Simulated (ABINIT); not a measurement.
# A GW chain in ABINIT: AlAs (F-43m), part 2 of 3

How does a plane-wave GW calculation on AlAs (F-43m) run from the first input to the gap?

ABINIT 10.8.3; PBE and many-body steps on it, plane waves. Known limits of the many-body steps: not at the basis limit; screening head approximate; coarse k mesh.

So far. Step 2 (Ground state): The gap is indirect, with the least direct gap 0.61 eV higher.

## (3) Bands along the symmetry lines

Level of this step: DFT, PBE with spin-orbit coupling, plane waves, norm-conserving pseudopotentials (ABINIT).

The cheap functional maps the bands first; the places of the edges decide which points the dearer methods must see.

run.abi reads:

```
acell 3*1.0 Angstrom
rprim 
  0.000000000000 2.830400000000 2.830400000000
  2.830400000000 0.000000000000 2.830400000000
  2.830400000000 2.830400000000 -0.000000000000
ntypat 2
znucl 13 33
natom 2
typat 1 2
xred 
  0.000000000000 0.000000000000 0.000000000000
  0.250000000000 0.250000000000 0.250000000000
pp_dirpath "pseudos"
pseudos "Al.upf, As.upf"
ecut 44
nspinor 2
iscf -2
irdden 1
kptopt 0
nkpt 26
kpt 
  0.00000000 0.00000000 0.00000000
  -0.12500000 -0.12500000 0.00000000
  -0.25000000 -0.25000000 0.00000000
  -0.37500000 -0.37500000 0.00000000
  -0.50000000 -0.50000000 0.00000000
  -0.46875000 -0.46875000 0.06250000
  -0.43750000 -0.43750000 0.12500000
  -0.40625000 -0.40625000 0.18750000
  -0.37500000 -0.37500000 0.25000000
  -0.37500000 0.00000000 0.37500000
  -0.28125000 0.00000000 0.28125000
  -0.18750000 0.00000000 0.18750000
  -0.09375000 0.00000000 0.09375000
  0.00000000 0.00000000 0.00000000
  0.00000000 0.00000000 0.12500000
  0.00000000 0.00000000 0.25000000
  0.00000000 0.00000000 0.37500000
  -0.00000000 -0.00000000 0.50000000
  -0.12500000 -0.06250000 0.43750000
  -0.25000000 -0.12500000 0.37500000
  -0.37500000 -0.18750000 0.31250000
  -0.50000000 -0.25000000 0.25000000
  -0.50000000 -0.31250000 0.18750000
  -0.50000000 -0.37500000 0.12500000
  -0.50000000 -0.43750000 0.06250000
  -0.50000000 -0.50000000 0.00000000
istwfk *1
nband 46
nbdbuf 10
tolwfr 1e-07
nstep 50
prtwf 0
prtvol 0
indata_prefix "in"
outdata_prefix "out"
tmpdata_prefix "tmp"
```

Run with:

```bash
$ OMP_NUM_THREADS=1 mpirun -n 4 abinit run.abi > log
```

Numbers of over 12 decimals in the logs are rounded to 6 here.

The program printed:

```text
.Version 10.8.3 of ABINIT. v10.8.2 released Aug 2026.

 Symmetries : space group F-4 3 m (#216); Bravais cF (face-center cubic)
[... echo of the input left out ...]
== DATASET  1 ==================================================================
-   mpi_nproc: 4, omp_nthreads: 1 (-1 if OMP is not activated)

--- !DatasetInfo
iteration_state: {dtset: 1, }
dimensions: {natom: 2, nkpt: 26, mband: 46, nsppol: 1, nspinor: 2, nspden: 1, mpw: 4314, }
cutoff_energies: {ecut:  44.0, pawecutdg:  -1.0, }
electrons: {nelect:   2.60000000E+01, charge:   0.00000000E+00, occopt:   1.00000000E+00, tsmear:   1.00000000E-02, }

 Real(R)+Recip(G) space primitive vectors, cartesian coordinates (Bohr,Bohr^-1):
 R(1)=  0.0000000  5.3486808  5.3486808  G(1)= -0.0934810  0.0934810  0.0934810
 R(2)=  5.3486808  0.0000000  5.3486808  G(2)=  0.0934810 -0.0934810  0.0934810
 R(3)=  5.3486808  5.3486808  0.0000000  G(3)=  0.0934810  0.0934810 -0.0934810
 Unit cell volume ucvol=  3.0603426E+02 bohr^3
 Angles (23,13,12)=  6.00000000E+01  6.00000000E+01  6.00000000E+01 degrees

 getcut: wavevector=  0.0000  0.0000  0.0000  ngfft=  48  48  48
         ecut(hartree)=     44.000   => boxcut(ratio)=   2.12514

--- Pseudopotential description ------------------------------------------------
- Al Generated using ONCVPSP code by D. R. Hamann
- 13.00000   3.00000  180423                  znucl, zion, pspdat
12 -101130 2 -1 1876                          pspcod,pspxc,lmax,lloc,mmax
     nproj     2     3     2     0
     spin-orbit psp
        nprojso     4     3     0
  pspatm : epsatm=    4.08388406
         --- l  ekb(1:nproj) -->
             0    0.728459    5.126852
             1    7.297014    0.832643    0.000200
             2   -2.770545   -0.637717
  spin-orbit 1    0.234230   -0.014006    0.008835   -0.000023
  spin-orbit 2    0.000885   -0.000331    0.000127
 pspatm: atomic psp has been read  and splines computed

- As Generated using ONCVPSP code by D. R. Hamann
- 33.00000  23.00000  180506                  znucl, zion, pspdat
12 -101130 2 -1 1358                          pspcod,pspxc,lmax,lloc,mmax
     nproj     2     2     2     0
     spin-orbit psp
        nprojso     4     3     0
  pspatm : epsatm=   24.77999478
         --- l  ekb(1:nproj) -->
             0   -2.349565    4.037528
[...]
spin-orbit 1    0.215873    0.096617   -0.000767   -0.000075
  spin-orbit 2    0.018130    0.013569   -0.000026
 pspatm: atomic psp has been read  and splines computed

--------------------------------------------------------------------------------

================================================================================
 prteigrs : about to open file out_EIG
 Non-SCF case, kpt    1 (  0.00000  0.00000  0.00000), residuals and eigenvalues=
  3.87E-08  6.90E-08  8.78E-09  1.51E-08  2.58E-08  4.31E-08  1.49E-08  3.17E-08
[...]
5.8429E-01  5.8429E-01  5.8429E-01  5.8429E-01
 Non-SCF case, kpt    2 ( -0.12500 -0.12500  0.00000), residuals and eigenvalues=
[...]
6.0193E-01  6.0193E-01  6.2299E-01  6.2299E-01
 Non-SCF case, kpt    3 ( -0.25000 -0.25000  0.00000), residuals and eigenvalues=
[...]
Non-SCF case, kpt   25 ( -0.50000 -0.43750  0.06250), residuals and eigenvalues=
[...]
Non-SCF case, kpt   26 ( -0.50000 -0.50000  0.00000), residuals and eigenvalues=
[...]
--- !ResultsGS
iteration_state: {dtset: 1, }
comment   : Summary of ground state results
lattice_vectors:
- [  0.0000000,   5.3486808,   5.3486808, ]
- [  5.3486808,   0.0000000,   5.3486808, ]
- [  5.3486808,   5.3486808,  -0.0000000, ]
lattice_lengths: [   7.56418,    7.56418,    7.56418, ]
lattice_angles: [ 60.000,  60.000,  60.000, ] # degrees, (23, 13, 12)
lattice_volume:   3.0603426E+02
convergence: {deltae:  0.000E+00, res2:  0.000E+00, residm:  9.990E-08, diffor:  0.000E+00, }
etotal    :  -3.07561681E+02
entropy   :   0.00000000E+00
fermie    :   1.66598242E-01
cartesian_stress_tensor: null
pressure_GPa: null
xred      :
- [  0.0000E+00,   0.0000E+00,   0.0000E+00, Al]
- [  2.5000E-01,   2.5000E-01,   2.5000E-01, As]
cartesian_forces: null
force_length_stats: {min: null, max: null, mean: null, }

 Integrated electronic density in atomic spheres:
 ------------------------------------------------
 Atom  Sphere_radius  Integrated_density
[...]
================================================================================

 ----iterations are completed or convergence reached----

 Mean square residual over all n,k,spin=   50.504E-09; max=  99.898E-09
 reduced coordinates (array xred) for    2 atoms
       0.000000000000      0.000000000000      0.000000000000
       0.250000000000      0.250000000000      0.250000000000

 cartesian coordinates (angstrom) at end:
    1      0.000000     0.000000     0.000000
    2      1.415200     1.415200     1.415200
 length scales=  1.889726125908  1.889726125908  1.889726125908 bohr
              =  1.000000000000  1.000000000000  1.000000000000 angstroms
 prteigrs : about to open file out_EIG
 Eigenvalues (hartree) for nkpt=  26  k points:
 kpt#   1, nband= 46, wtk=  1.00000, kpt=  0.0000  0.0000  0.0000 (reduced coord)
[...]
kpt#   2, nband= 46, wtk=  1.00000, kpt= -0.1250 -0.1250  0.0000 (reduced coord)
[...]
kpt#   3, nband= 46, wtk=  1.00000, kpt= -0.2500 -0.2500  0.0000 (reduced coord)
[...]
kpt#  25, nband= 46, wtk=  1.00000, kpt= -0.5000 -0.4375  0.0625 (reduced coord)
[...]
0.66644    0.66654    0.68813    0.68931    0.70382    0.70406
 kpt#  26, nband= 46, wtk=  1.00000, kpt= -0.5000 -0.5000  0.0000 (reduced coord)
[...]
0.08538    0.08538    0.21574    0.21574    0.24753    0.24753    0.53971    0.53971
   0.54469    0.54469    0.59577    0.59577    0.62815    0.62815    0.62885    0.62885
   0.64290    0.64290    0.65667    0.65667    0.67488    0.67488

== END DATASET(S) ==============================================================
================================================================================

 -outvars: echo values of variables after computation  --------
            nband          46
             nkpt          26
          spgroup         216
 [... the other variables as echoed above ...]

 Calculation completed.
```

The job ended after 49 s (4 MPI ranks of Arm Neoverse V2, shared host; peak memory 0.44 GiB).

Numbers from this step:

- gap: 1.337 eV
- k of the valence top: 0, 0, 0
- k of the conduction bottom: -0.5, -0.5, 0
- least direct gap: 1.949 eV

The gap is 1.337 eV, as in the run before at this level.

The electronic bands at the labelled points (eV, zero at the top of the highest filled band):

```csv
point,band 23,band 24,band 25,band 26,band 27,band 28,band 29,band 30
Γ,0.00,0.00,0.00,0.00,1.95,1.95,4.17,4.17
X,-2.33,-2.33,-2.21,-2.21,1.34,1.34,2.20,2.20
U,-3.56,-3.47,-1.90,-1.90,2.14,2.15,4.85,4.91
jump to K,-3.56,-3.47,-1.90,-1.90,2.14,2.15,4.85,4.91
Γ,0.00,0.00,0.00,0.00,1.95,1.95,4.17,4.17
L,-1.01,-1.01,-0.84,-0.84,2.04,2.04,4.58,4.58
W,-3.35,-3.22,-2.92,-2.91,4.23,4.23,5.50,5.60
X,-2.33,-2.33,-2.21,-2.21,1.34,1.34,2.20,2.20
```

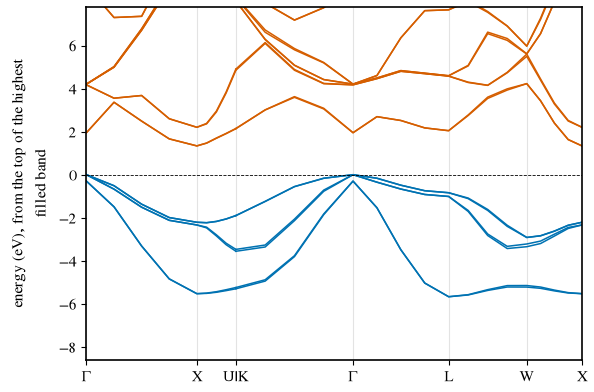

Electronic bands along the path; lines of filled and empty bands in two colours.

## (4) Empty states on the mesh, 4×4×4 mesh, 250 bands

The sums over transitions need many empty states on a uniform mesh; this step solves for them.

run.abi reads:

```
acell 3*1.0 Angstrom
rprim 
  0.000000000000 2.830400000000 2.830400000000
  2.830400000000 0.000000000000 2.830400000000
  2.830400000000 2.830400000000 -0.000000000000
ntypat 2
znucl 13 33
natom 2
typat 1 2
xred 
  0.000000000000 0.000000000000 0.000000000000
  0.250000000000 0.250000000000 0.250000000000
pp_dirpath "pseudos"
pseudos "Al.upf, As.upf"
ecut 44
nspinor 2
ngkpt 4 4 4
nshiftk 1
shiftk 0 0 0
kptopt 1
chksymbreak 0
iscf -2
irdden 1
istwfk *1
nband 250
nbdbuf 22
tolwfr 1e-09
nstep 60
prtvol 0
indata_prefix "in"
outdata_prefix "out"
tmpdata_prefix "tmp"
```

The program printed:

```text
.Version 10.8.3 of ABINIT. v10.8.2 released Aug 2026.

 Symmetries : space group F-4 3 m (#216); Bravais cF (face-center cubic)
[... echo of the input left out ...]
== DATASET  1 ==================================================================
-   mpi_nproc: 4, omp_nthreads: 1 (-1 if OMP is not activated)

--- !DatasetInfo
iteration_state: {dtset: 1, }
dimensions: {natom: 2, nkpt: 8, mband: 250, nsppol: 1, nspinor: 2, nspden: 1, mpw: 4314, }
cutoff_energies: {ecut:  44.0, pawecutdg:  -1.0, }
electrons: {nelect:   2.60000000E+01, charge:   0.00000000E+00, occopt:   1.00000000E+00, tsmear:   1.00000000E-02, }

 Real(R)+Recip(G) space primitive vectors, cartesian coordinates (Bohr,Bohr^-1):
 R(1)=  0.0000000  5.3486808  5.3486808  G(1)= -0.0934810  0.0934810  0.0934810
 R(2)=  5.3486808  0.0000000  5.3486808  G(2)=  0.0934810 -0.0934810  0.0934810
 R(3)=  5.3486808  5.3486808  0.0000000  G(3)=  0.0934810  0.0934810 -0.0934810
 Unit cell volume ucvol=  3.0603426E+02 bohr^3
 Angles (23,13,12)=  6.00000000E+01  6.00000000E+01  6.00000000E+01 degrees

 getcut: wavevector=  0.0000  0.0000  0.0000  ngfft=  48  48  48
         ecut(hartree)=     44.000   => boxcut(ratio)=   2.12514

--- Pseudopotential description ------------------------------------------------
- Al Generated using ONCVPSP code by D. R. Hamann
- 13.00000   3.00000  180423                  znucl, zion, pspdat
12 -101130 2 -1 1876                          pspcod,pspxc,lmax,lloc,mmax
     nproj     2     3     2     0
     spin-orbit psp
        nprojso     4     3     0
  pspatm : epsatm=    4.08388406
         --- l  ekb(1:nproj) -->
             0    0.728459    5.126852
             1    7.297014    0.832643    0.000200
             2   -2.770545   -0.637717
  spin-orbit 1    0.234230   -0.014006    0.008835   -0.000023
  spin-orbit 2    0.000885   -0.000331    0.000127
 pspatm: atomic psp has been read  and splines computed

- As Generated using ONCVPSP code by D. R. Hamann
- 33.00000  23.00000  180506                  znucl, zion, pspdat
12 -101130 2 -1 1358                          pspcod,pspxc,lmax,lloc,mmax
     nproj     2     2     2     0
     spin-orbit psp
        nprojso     4     3     0
  pspatm : epsatm=   24.77999478
         --- l  ekb(1:nproj) -->
             0   -2.349565    4.037528
[...]
spin-orbit 1    0.215873    0.096617   -0.000767   -0.000075
  spin-orbit 2    0.018130    0.013569   -0.000026
 pspatm: atomic psp has been read  and splines computed

--------------------------------------------------------------------------------

================================================================================
 prteigrs : about to open file out_EIG
 Non-SCF case, kpt    1 (  0.00000  0.00000  0.00000), residuals and eigenvalues=
  2.35E-10  3.09E-10  1.00E-10  1.16E-10  1.05E-10  1.86E-10  1.28E-10  1.60E-10
  5.07E-10  7.68E-10  1.27E-10  2.73E-10  3.61E-11  9.52E-11  4.37E-11  6.18E-10
  4.14E-11  7.72E-11  1.39E-10  3.43E-10  2.20E-10  3.46E-10  1.93E-10  3.53E-10
[...]
2.22E-04  8.18E-04
 -6.5996E+00 -6.5996E+00 -4.6430E+00 -4.6430E+00 -4.4584E+00 -4.4584E+00
 -4.4584E+00 -4.4584E+00 -1.1168E+00 -1.1168E+00 -1.1168E+00 -1.1168E+00
 -1.0903E+00 -1.0903E+00 -1.0900E+00 -1.0900E+00 -1.0900E+00 -1.0900E+00
[...]
3.3726E+00  3.3726E+00  3.3852E+00  3.3852E+00  3.3910E+00  3.3910E+00
  3.3910E+00  3.3910E+00  3.6278E+00  3.6278E+00  3.6638E+00  3.6640E+00
  3.6652E+00  3.6653E+00  3.6653E+00  3.6656E+00
 prteigrs : prtvol=0 or 1, do not print more k-points.

--- !ResultsGS
iteration_state: {dtset: 1, }
comment   : Summary of ground state results
lattice_vectors:
- [  0.0000000,   5.3486808,   5.3486808, ]
- [  5.3486808,   0.0000000,   5.3486808, ]
- [  5.3486808,   5.3486808,  -0.0000000, ]
lattice_lengths: [   7.56418,    7.56418,    7.56418, ]
lattice_angles: [ 60.000,  60.000,  60.000, ] # degrees, (23, 13, 12)
lattice_volume:   3.0603426E+02
convergence: {deltae:  0.000E+00, res2:  0.000E+00, residm:  9.939E-10, diffor:  0.000E+00, }
etotal    :  -3.07561681E+02
entropy   :   0.00000000E+00
fermie    :   1.66598242E-01
cartesian_stress_tensor: null
pressure_GPa: null
xred      :
- [  0.0000E+00,   0.0000E+00,   0.0000E+00, Al]
- [  2.5000E-01,   2.5000E-01,   2.5000E-01, As]
cartesian_forces: null
force_length_stats: {min: null, max: null, mean: null, }

 Integrated electronic density in atomic spheres:
 ------------------------------------------------
 Atom  Sphere_radius  Integrated_density
[...]
================================================================================

 ----iterations are completed or convergence reached----

 Mean square residual over all n,k,spin=   47.035E-11; max=  99.391E-11
 reduced coordinates (array xred) for    2 atoms
       0.000000000000      0.000000000000      0.000000000000
       0.250000000000      0.250000000000      0.250000000000

 cartesian coordinates (angstrom) at end:
    1      0.000000     0.000000     0.000000
    2      1.415200     1.415200     1.415200
 length scales=  1.889726125908  1.889726125908  1.889726125908 bohr
              =  1.000000000000  1.000000000000  1.000000000000 angstroms
 prteigrs : about to open file out_EIG
 Eigenvalues (hartree) for nkpt=   8  k points:
 kpt#   1, nband=250, wtk=  0.01563, kpt=  0.0000  0.0000  0.0000 (reduced coord)
[...]
3.37256    3.37256    3.37256    3.37256    3.38522    3.38522    3.39099    3.39099
   3.39099    3.39099    3.62779    3.62782    3.66384    3.66401    3.66524    3.66529
   3.66533    3.66565
 prteigrs : prtvol=0 or 1, do not print more k-points.

== END DATASET(S) ==============================================================
================================================================================

 -outvars: echo values of variables after computation  --------
            nband         250
             nkpt           8
          spgroup         216
 [... the other variables as echoed above ...]

 Calculation completed.
```

It took 3.3 min on 4 MPI ranks; peak memory 0.57 GiB; 13 min of CPU time.

Numbers from this step:

```yaml
gap: 1.337 eV
k_of_the_valence_top: 0, 0, 0
k_of_the_conduction_bottom: 0.5, 0.5, 0
least_direct_gap: 1.949 eV
k_points_computed: 8
lowest_point_of_the_top_converged_band_above_the_valence_top: 87.1396 eV
```

On this mesh the gap is 1.337 eV.

## (5) Screening, 4×4×4 mesh, 228 bands, screening to 182.3 eV

The RPA dielectric matrix is built and inverted for each q.

This step: RPA screening on PBE with spin-orbit coupling, plane waves, norm-conserving pseudopotentials.

Edit run.abi of step 4 so:

```diff
@@ -21,10 +21,11 @@
 chksymbreak 0
-iscf -2
-irdden 1
 istwfk *1
-nband 250
-nbdbuf 22
-tolwfr 1e-09
-nstep 60
-prtvol 0
+occopt 1
+irdwfk 1
+optdriver 3
+nband 228
+ecuteps 6.7
+inclvkb 0
+awtr 1
+symchi 1
 indata_prefix "in"
```

The program printed:

```text
.Version 10.8.3 of ABINIT. v10.8.2 released Aug 2026.

 Symmetries : space group F-4 3 m (#216); Bravais cF (face-center cubic)
[... echo of the input left out ...]
== DATASET  1 ==================================================================
-   mpi_nproc: 4, omp_nthreads: 1 (-1 if OMP is not activated)

--- !DatasetInfo
iteration_state: {dtset: 1, }
dimensions: {natom: 2, nkpt: 8, mband: 228, nsppol: 1, nspinor: 2, nspden: 1, mpw: 4314, }
cutoff_energies: {ecut:  44.0, pawecutdg:  -1.0, }
electrons: {nelect:   2.60000000E+01, charge:   0.00000000E+00, occopt:   1.00000000E+00, tsmear:   1.00000000E-02, }

 SCREENING: Calculation of the susceptibility and dielectric matrices

 Based on a program developped by R.W. Godby, V. Olevano, G. Onida, and L. Reining.
 Incorporated in ABINIT by V. Olevano, G.-M. Rignanese, and M. Torrent.
.Using double precision arithmetic ; gwpc =  8

[... cell and pseudopotentials left out ...]
--------------------------------------------------------------------------------

 ==== K-mesh for the wavefunctions ====
 Number of points in the irreducible wedge :     8
[... list of points left out ...]
 Together with 24 symmetry operations and time-reversal symmetry
 yields    64 points in the full Brillouin Zone.

 ==== Q-mesh for the screening function ====
 Number of points in the irreducible wedge :     8
[... list of points left out ...]
 Together with 24 symmetry operations and time-reversal symmetry
 yields    64 points in the full Brillouin Zone.

 setmesh: FFT mesh size selected  =    32x   32x   32
          total number of points  =        32768

 vcoul_init : cutoff-mode = AUXILIARY_FUNCTION
 q-points for optical limit:   1
     1)      0.000010    0.000020    0.000030

- screening: taking advantage of time-reversal symmetry
- Maximum band index for partially occupied states nbvw = 26
- Remaining bands to be divided among processors   nbcw = 202
- Number of bands treated by each node ~50

 Number of electrons calculated from density =   26.0000; Expected =   26.0000
 average of density, n =  0.084958
 r_s =    1.4111
 omega_plasma =   28.1162 [eV]

 calculating chi0 at frequencies [eV] :
  1    0.000000E+00    0.000000E+00
  2    0.000000E+00    2.811624E+01

--------------------------------------------------------------------------------
  q-point number  1        q = ( 0.000000, 0.000000, 0.000000) [r.l.u.]
--------------------------------------------------------------------------------
[... chi0 elements left out ...]
 For q-point:  0.000010 0.000020 0.000030
  dielectric constant =  16.6276
  dielectric constant without local fields =  18.6944

  Average fulfillment of the sum rule on Im[epsilon] for q-point    1 :     43.22  [%]
[... wings left out ...]
  q-point number  2        q = ( 0.250000, 0.000000, 0.000000) [r.l.u.]
--------------------------------------------------------------------------------
[... chi0 elements left out ...]
  Average fulfillment of the sum rule on Im[epsilon] for q-point    2 :     48.39  [%]

 [... 6 further q-points ...]
```

It took 4.5 min on 4 MPI ranks; peak memory 3.1 GiB.

Numbers from this step:

```yaml
eps_infinity_with_local_fields_on_this_mesh_along_the_program_s_q_direction: 16.63
the_same_without_local_fields: 18.69
plasma_frequency: 28.12 eV
plane_waves_in_the_screening_matrix: 259
```

Local fields lower ε∞ by 11 %. On a Γ-centred mesh this coarse the value itself is usually too large, while a short band sum pulls it down.

(Continued in part 3 of 3.)

[Paths, hosts, dates, memory and timing lines, banners, echoed tables and standing remarks are left out of the program output.]

[Logs are printed without paths, hosts, clocks, repeated set-up lines and the standing remarks that a program may print on its own settings, such as how far it seeks lower states.]

[Runs of the session that timed out or met a known fault of the program may be left out.]

[Hosts, paths, dates, database ids (printed as entryN), source tags and the programs' standing remarks are cut or masked in the printed files.]

[G0W0 gaps are taken among the corrected bands and points alone; a level outside them can change the order at an edge.]

[Where the unnamed code stands beside ABINIT at settings called matched, ABINIT's density can come from a denser mesh and the files from another edition; pairs whose starting gaps differed by over 0.03 eV were left out, so agreement reads better than it is.]
